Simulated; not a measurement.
HfBe2: single-point calculation

HfBe2 (P6/mmm, 3 atoms in the cell), computed with DFT PBE, spin-orbit coupling, plane waves, PAW.

The structure derives from a Materials Project entry. It belongs to a series of runs on one base structure; here: volume × 1.05, atoms carried along. Figures and captions count atoms from 1; the log counts them from 0 in places.

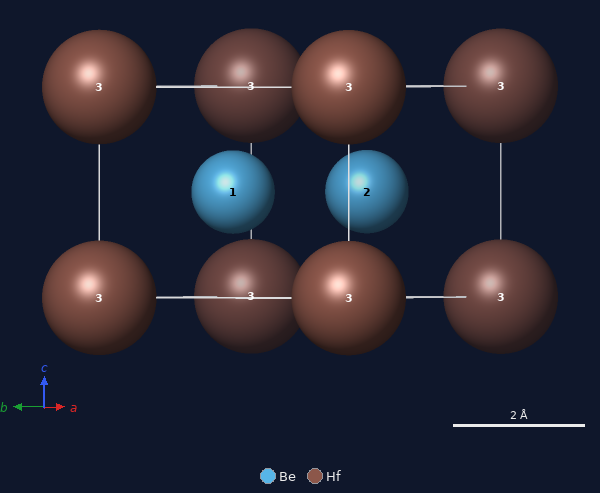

The input geometry (spheres-only view of the cell of the calculation, seen at an oblique angle; atoms are numbered from 1 in the order of the input). An atom can appear more than once, as a periodic image.

### Results in brief

```json
{"quantity": "outcome", "value": "converged"}
{"quantity": "space group (tolerance 0.01 Å)", "value": "P6/mmm (191)"}
{"quantity": "electrons treated", "value": "30"}
{"quantity": "free energy", "value": "−15926.0204 eV"}
{"quantity": "Fermi energy", "value": "12.680 eV"}
{"quantity": "gap on the k-point mesh", "value": "none (metallic)"}
{"quantity": "net moment of the cell", "value": "0.00 μB"}
{"quantity": "integrated absolute moment", "value": "0.00 μB"}
{"quantity": "pressure", "value": "−5.51 GPa"}
{"quantity": "largest force (length of the vector)", "value": "under 0.001 eV/Å"}
{"quantity": "hardware", "value": "4 threads of AMD EPYC (Zen 3), 32 GiB of memory available, shared host"}
{"quantity": "wall time", "value": "50 s (CPU time 3.1 min)"}
{"quantity": "peak memory", "value": "0.93 GiB"}
```

### Notes

The cell is under a tension of 5.5 GPa at this level, so it is not at its equilibrium volume.

### Input file
```yaml
crystal:
  lattice:
    - [3.8414718389, -1.0e-10, 0.0]
    - [-1.9207359194, 3.3268122005, 0.0]
    - [0.0, 0.0, 3.2219343469]
  atoms:
    - { symbol: Be, position: [0.3333333333, 0.6666666667, 0.5] }
    - { symbol: Be, position: [0.6666666667, 0.3333333333, 0.5] }
    - { symbol: Hf, position: [0.0, 0.0, 0.0] }
basis:
  ecutwfc: 420
  ecutrho_ratio: 4
kpoints:
  mp_grid: { grid: [6, 6, 6] }
hamiltonian:
  xc: pbe
scf:
  occupations: { method: gaussian, width: 0.05 }
output:
  forces: true
  stress: true
  eigenvalues: true
  populations: true
  topological_invariants: true
magnetization:
  noncollinear: true
  spin_orbit: true
```

Launched with:
```bash
dft run input.yaml --threads 4 --pin off --max-ram 9216MiB --backend cpu --events-out ev --progress --plain --runs-dir out
```

### What the program printed
```
band count auto-derived: 46 (N_el = 30.0; filled up to band 30; 38 without output.topological_invariants, output.pair_interaction, output.eigenstates.de_dk, output.active_space.bands or, under a hybrid functional, output.transmission)
Engine: dft, x86_64-unknown-linux-gnu
Pseudopotentials: kind: paw_fr
Pseudopotential: Be, paw_fr, valence charge 2, recommended cutoff 420 eV (normal), Be.paw#standard-fr
Pseudopotential: Hf, paw_fr, valence charge 26, recommended cutoff 420 eV (normal), Hf.paw#standard-fr
Functional definition: PBE
  parameter kappa = 0.804
  parameter beta = 0.06672455060314922
  exchange = pbe_x(kappa = kappa, mu = beta*pi^2/3)
  correlation = pbe_c(beta = beta)
non-collinear run that drives no moment, with spin-orbit: no starting moment large enough to seed its density (crystal.atoms[].spin), no starting occupations that ask for one, no magnetisation constraint and no magnetic field, so the semilocal B_xc is pinned to zero
Crystal: 3 atoms, lattice volume = 41.176 Å³
Basis set: ecut = 420 eV, 827 PW (Γ), exchange–correlation on 54×54×48 points (8 copies of the dense FFT grid, shifted against one another)
Bands: 46, of which v1, the nominal top of the filled ones, is band 30 counted from 1 (29 counted from 0)
Symmetry: 24 space group operations + 24 with time reversal
Magnetic group: BNS 191.234 (UNI 1464), of the structure as read, at distance tolerance 3.5e-5 Å
k-points: 28 of 216
Projection manifold: j_resolved (fully-relativistic pseudo-atomic orbitals)
Non-local potential: Be, projectors of the file, l = 0: 2, l = 1: 4, l = 2: 2
Non-local potential: Hf, projectors of the file, l = 0: 3, l = 1: 4, l = 2: 4, l = 3: 6
PAW form: soft (Blöchl's): semilocal exchange-correlation on the pseudo side does not see the compensation charge
PAW one-centre angular grid: Be, 110 points (default); XC on 64 Gauss nodes
PAW one-centre angular grid: Hf, 590 points (default); XC on 64 Gauss nodes
Initial density: superposition of atomic densities (chi_scale 0.1, normalization cell, long waves kept (reshape's long-wave potential 0.00 eV rms))
Initial wavefunctions: pseudopotential atomic-orbital guess
Functional: x = pbe(κ = 0.804, μ = 0.2195149727645171), c = pbe(β = 0.06672455060314922)
SCF iter   1: F=—  HF=-15926.913259 eV  |F-HF|=—  |Δ(HF+E_count)|=         —  Δρ=5.39e-2  dr2=2.52e0  dr2_m=0.00e0 (ungated)  ethr=3.10e-3  |M|=0.00e0 ∫|m|=0.00e0 μB  |m|>n=0.0e0 m-floor=0.0e0 τ_xc=0.0e0  β_m=0.30  ⟨swp⟩=6.6  Hψ=3200  notcnv=0  defer=64
preconditioner: auto → none  [insulator: Δε(μ)=0.070 eV  Ē_g=15.998 eV  σ=0.050 eV  W_gap=0.65  n_scr=8 (ndim 8)  ℏωp=29.5 eV  f_vac=0.000  D(μ)=0.89/eV (n_scr^D=8)  ε∞_Penn≈4.4]
SCF iter   2: F=—  HF=-15926.109902 eV  |F-HF|=—  |Δ(HF+E_count)|=   8.03e-1  Δρ=2.02e-2  dr2=2.46e-1  dr2_m=0.00e0 (ungated)  ethr=3.10e-3  |M|=0.00e0 ∫|m|=0.00e0 μB  |m|>n=0.0e0 m-floor=0.0e0 τ_xc=0.0e0  β_m=0.36  ⟨swp⟩=3.1  Hψ=1238  notcnv=0  defer=282
SCF iter   3: F=—  HF=-15926.021974 eV  |F-HF|=—  |Δ(HF+E_count)|=   8.79e-2  Δρ=7.83e-3  dr2=1.52e-2  dr2_m=0.00e0 (ungated)  ethr=8.20e-4  |M|=0.00e0 ∫|m|=0.00e0 μB  |m|>n=0.0e0 m-floor=0.0e0 τ_xc=0.0e0  β_m=0.43  ⟨swp⟩=2.4  Hψ=925  notcnv=0  defer=286
SCF iter   4: F=—  HF=-15926.019939 eV  |F-HF|=—  |Δ(HF+E_count)|=   2.03e-3  Δρ=3.33e-3  dr2=1.83e-3  dr2_m=0.00e0 (ungated)  ethr=5.05e-5  |M|=0.00e0 ∫|m|=0.00e0 μB  |m|>n=0.0e0 m-floor=0.0e0 τ_xc=0.0e0  β_m=0.56  ⟨swp⟩=2.4  Hψ=818  notcnv=0  defer=286
SCF iter   5: F=—  HF=-15926.020373 eV  |F-HF|=—  |Δ(HF+E_count)|=   4.34e-4  Δρ=5.10e-4  dr2=5.12e-5  dr2_m=0.00e0 (ungated)  ethr=6.11e-6  |M|=0.00e0 ∫|m|=0.00e0 μB  |m|>n=0.0e0 m-floor=0.0e0 τ_xc=0.0e0  β_m=0.60  ⟨swp⟩=2.3  Hψ=894  notcnv=0  defer=286
SCF iter   6: F=—  HF=-15926.020375 eV  |F-HF|=—  |Δ(HF+E_count)|=   1.40e-6  Δρ=1.02e-4  dr2=1.88e-6  dr2_m=0.00e0 (ungated)  ethr=1.71e-7  |M|=0.00e0 ∫|m|=0.00e0 μB  |m|>n=0.0e0 m-floor=0.0e0 τ_xc=0.0e0  β_m=0.70  ⟨swp⟩=2.0  Hψ=925  notcnv=0  defer=286
SCF iter   7: F=-15926.020374 eV  HF=-15926.020374 eV  |F-HF|=3.53e-8  |Δ(HF+E_count)|=   8.46e-7  Δρ=1.10e-5  dr2=6.00e-8  dr2_m=0.00e0 (ungated)  ethr=3.33e-10  |M|=0.00e0 ∫|m|=0.00e0 μB  |m|>n=0.0e0 m-floor=0.0e0 τ_xc=0.0e0  ⟨swp⟩=8.9  Hψ=3594  notcnv=0
Converged-ψ floor refinement (derivative, response, wavefunction or occupation consumer): ⟨swp⟩=5.3  Hψ=4868  notcnv=0
SCF 1 converged in 7 iterations: F = -15926.020374 eV  dr2 = 6.00e-8
  greatest PAW one-centre occupation: 0.998 electrons in one spin orbital (limit 2), on the Hf atom at site 2 (counted from 0), in its partial waves of l = 0
NSCF: frozen V_eff on 36 k-points
SCF converged after 7 iterations
Magnetization: |M| = 0.0000 μB,  M = (+0.0000, +0.0000, +0.0000) μB
Absolute magnetization: 0.0000 μB (∫|m|)
  site 0: m = (+0.0000, +0.0000, +0.0000) μB, |m| = 0.0000 μB  (R = 0.91 Å)
  site 1: m = (+0.0000, +0.0000, +0.0000) μB, |m| = 0.0000 μB  (R = 0.91 Å)
  site 2: m = (+0.0000, +0.0000, +0.0000) μB, |m| = 0.0000 μB  (R = 1.13 Å)
Free energy (F): -15926.020374 eV
Harris-Foulkes:  -15926.020374 eV  (|F-HF|=3.53e-8)
Internal energy: -15926.019355 eV  (E = F + TS)
E sigma→0 (E₀):  -15926.019864 eV
Entropy (-TS):   -0.001019 eV (-0.340 meV/atom)
Fermi energy:    12.680458 eV
--- Per-component energies (eV) ---
  E_band       = -98.534587
  E_kinetic    = 459.165925
  E_local      = -6310.341455  (includes V_loc(G=0)·N_el)
  E_nonlocal   = -1236.507052
  E_hartree    = 2935.841846
  E_xc         = -336.982906
  E_vxc        = -304.731721  (∫ρ·V_xc dr)
  E_paw        = -7064.408237  (= ΣΔE_a)
  E_vpaw       = 1422.181084  (= ΣTr[D̂ρ^β])
  E_aug_tail   = -0.000003  (compensation charges beyond the density's cutoff)
  E_ewald      = -4372.787473
  E_smearing   = -0.001019  (= −TS)
  E_closure    = -0.000000  (closes the sum)
  Σ components = -15926.020374   (vs F -15926.020374, Δ=0.00e0)
--- Forces (eV/Å), atoms counted from 1 ---
  atom   1  Be     0.00000000     0.00000000     0.00000000
  atom   2  Be    -0.00000000    -0.00000000     0.00000000
  atom   3  Hf     0.00000000     0.00000000     0.00000000
  max |Σ_I F_I| component: 2.31e-18 eV/Å
--- Stress (GPa, compression-positive) ---
       -5.025550       0.000000       0.000000
        0.000000      -5.025550       0.000000
        0.000000       0.000000      -6.475153
  P = ⅓ Tr σ = -5.5088 GPa (-55.088 kbar)
--- Band table (eV; the first three rows and the last of 28) ---
  k-point 0: bands = ["-48.5093", "-48.5093", "-22.7934", "-22.7934", "-15.1109", "-15.1109", "-14.9121", "-14.9121", "0.5393", "0.5393", "0.5684", "0.5684", "0.5892", "0.5892", "2.2763", "2.2763", "2.3045", "2.3045", "2.3142", "2.3142", "2.3363", "2.3363", "4.9278", "4.9278", "11.7690", "11.7690", "11.9234", "11.9234", "12.4487", "12.4487", "16.4187", "16.4187", "17.0420", "17.0420", "17.2856", "17.2856", "17.9778", "17.9778", "18.4803", "18.4803", "18.6536", "18.6536", "20.6563", "20.6563", "21.0080", "21.0080"]
  k-point 1: bands = ["-48.5053", "-48.5053", "-22.8071", "-22.8071", "-15.0983", "-15.0983", "-14.9880", "-14.9880", "0.5390", "0.5390", "0.5680", "0.5680", "0.5888", "0.5888", "2.2763", "2.2763", "2.3012", "2.3012", "2.3185", "2.3185", "2.3332", "2.3332", "5.3857", "5.3857", "12.1231", "12.1231", "12.1396", "12.1396", "12.2863", "12.2863", "15.1289", "15.1289", "15.4013", "15.4013", "16.2994", "16.2994", "18.6192", "18.6192", "19.4997", "19.4997", "19.7885", "19.7885", "20.3773", "20.3773", "20.9666", "20.9666"]
  k-point 2: bands = ["-48.4971", "-48.4971", "-22.8351", "-22.8351", "-15.1341", "-15.1341", "-15.0731", "-15.0731", "0.5384", "0.5384", "0.5674", "0.5674", "0.5886", "0.5886", "2.2763", "2.2763", "2.2948", "2.2948", "2.3278", "2.3278", "2.3283", "2.3283", "6.6243", "6.6243", "10.5364", "10.5364", "13.1403", "13.1403", "13.3495", "13.3495", "13.6868", "13.6868", "13.8733", "13.8733", "17.2673", "17.2673", "17.4428", "17.4428", "17.7518", "17.7518", "18.5477", "18.5477", "23.4781", "23.4781", "23.5412", "23.5412"]
  k-point 27: bands = ["-48.4902", "-48.4902", "-22.8674", "-22.8674", "-15.2154", "-15.2154", "-15.1425", "-15.1425", "0.5388", "0.5388", "0.5696", "0.5696", "0.5893", "0.5893", "2.2778", "2.2778", "2.2962", "2.2962", "2.3290", "2.3290", "2.3312", "2.3312", "9.3466", "9.3466", "9.3922", "9.3922", "11.5820", "11.5820", "11.9151", "11.9151", "12.2127", "12.2127", "15.7968", "15.7968", "18.6679", "18.6679", "18.8790", "18.8790", "19.9270", "19.9270", "20.2970", "20.2970", "20.4877", "20.4877", "23.3266", "23.3266"]
--- Löwdin populations: 3 sites ---
  site symbol       q [e]
     0     Be      0.9661
     1     Be      0.9661
     2     Hf     26.7614
  spilling = 0.043545 (of n_electrons = 30.000000)
--- Topological invariants of the lowest 30 bands, as many as the electrons (of this functional, at the state reached) ---
  no Z2 indices: the filled and the empty bands are not found separated everywhere
  by the parities at the time-reversal-invariant momenta: Z2 = 0;(000), z4 = 2, if the filled and the empty bands are apart between them
  bands 30 and 31 are not found separated in these cells of the mesh, within one of each symmetry-equivalent set of those that the search began with, neighbours on one line: 5
    smallest gap kept 0.0011 eV, known to 1.2e-3 eV, at k = (0.3332, 0.3337, 0.4124) in reciprocal vectors, cells: 5
  unless the bands touch there, this mesh does not resolve the cell: use a denser kpoints.mp_grid, a higher basis.ecutwfc or a larger scf.n_extra_bands
  where that gap is no wider than the gaps at the run's k-points are known to, converge the SCF further (scf.convergence.dr2_threshold)
  smallest direct gap kept (no minimum is searched for): 0.0011 eV, known to 1.2e-3 eV, at k = (0.3332, 0.3337, 0.4124) in reciprocal vectors
  plane       ν
  k1 = 0      –   in a cell that reaches it, or an image of one, bands 30 and 31 are not found separated: smallest gap kept 0.0012 eV, known to 1.5e-3 eV, at k = (0.0007, 0.0007, 0.3571) in reciprocal vectors
  k1 = 1/2    0
  k2 = 0      –   in a cell that reaches it, or an image of one, bands 30 and 31 are not found separated: smallest gap kept 0.0012 eV, known to 1.5e-3 eV, at k = (0.0007, 0.0007, 0.3571) in reciprocal vectors
  k2 = 1/2    0
  k3 = 0      0
  k3 = 1/2    0
```

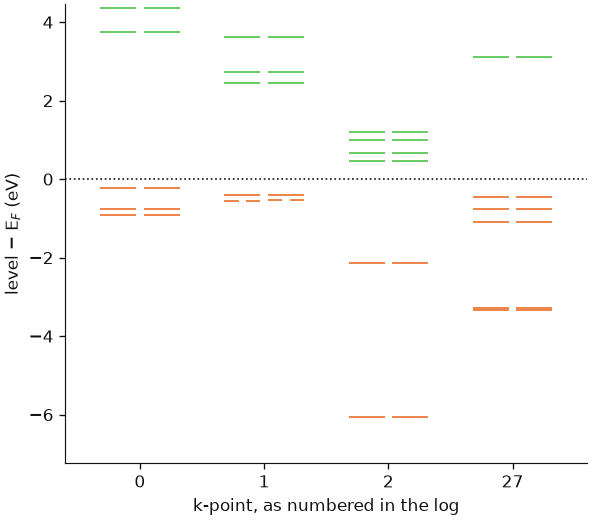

Kohn–Sham levels near the Fermi level (dotted) at the few k-points that the log prints; levels within 0.02 eV of each other stand side by side. The system is metallic on the full mesh.
